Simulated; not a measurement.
Consider Zn4HSe4 (cell charge +1, with a compensating background) (distorted or defective cell).

The calculation's input:

```
crystal:
  lattice:
    - [-3.9820046754, -3.9820046754, 0.0]
    - [-3.9820046754, 3.9820046754, 0.0]
    - [3.9820046754, 0.0, -5.2585263399]
  atoms:
    - { symbol: Zn, position: [1.0, 1.0, 1.0] }
    - { symbol: Zn, position: [0.5, 0.5, 1.0] }
    - { symbol: Zn, position: [1.0, 0.5, 1.0] }
    - { symbol: Zn, position: [0.5, 1.0, 1.0] }
    - { symbol: Se, position: [0.1101682683, 0.6101682683, 0.7203365366] }
    - { symbol: Se, position: [0.6101682683, 0.1101682683, 0.7203365366] }
    - { symbol: Se, position: [0.8898317317, 0.8898317317, 0.2796634634] }
    - { symbol: Se, position: [0.3898317317, 0.3898317317, 0.2796634634] }
    - { symbol: H, position: [0.9583126007, 0.291645934, 0.4088740959] }
total_charge: 1
basis:
  ecutwfc: 420
kpoints:
  mp_grid: { grid: [6, 6, 6] }
hamiltonian:
  xc: lda
  pseudopotentials: { kind: paw, paw: { folder: soft_1 } }
scf:
  occupations: { method: gaussian, width: 0.05 }
output:
  forces: true
  stress: true
  eigenvalues: true
  write_density: true
  write_potential: true
  elf: true
  volumetric_format: npy
```

Command:

```sh
dft run input.yaml --threads 4 --pin off --max-ram 8192MiB --backend cpu --events-out ev --progress --plain --runs-dir out
```

A point of a scan over the structure, not its minimum; not relaxed (largest force 1.2 eV/Å); PAW files of the earlier set (soft_1).

Theory: DFT LDA, scalar-relativistic, plane waves, PAW.

**What will maps of the valence pseudo-density and electron localisation function show?**

Zn–Se (2.48 Å): ρ is about 0.43 e/Å³ halfway; the ELF is about 0.50 at the midpoint.

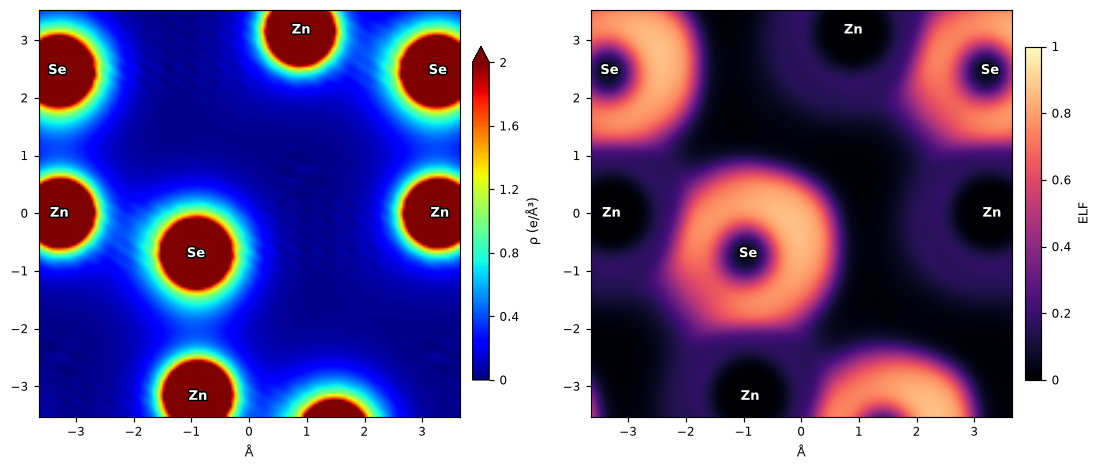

Computed valence pseudo-density and electron localisation function on the (11̄0) plane of the calculation cell, in this order. 

The density is the valence pseudo-density of a PAW calculation; it isn't the true density close to the nuclei.

The LDA single point behind this (9 atoms in its input) needed 85 s on 4 threads of Arm Neoverse N1, with a peak memory of 1.1 GiB. The host was shared, and the program was a development build.
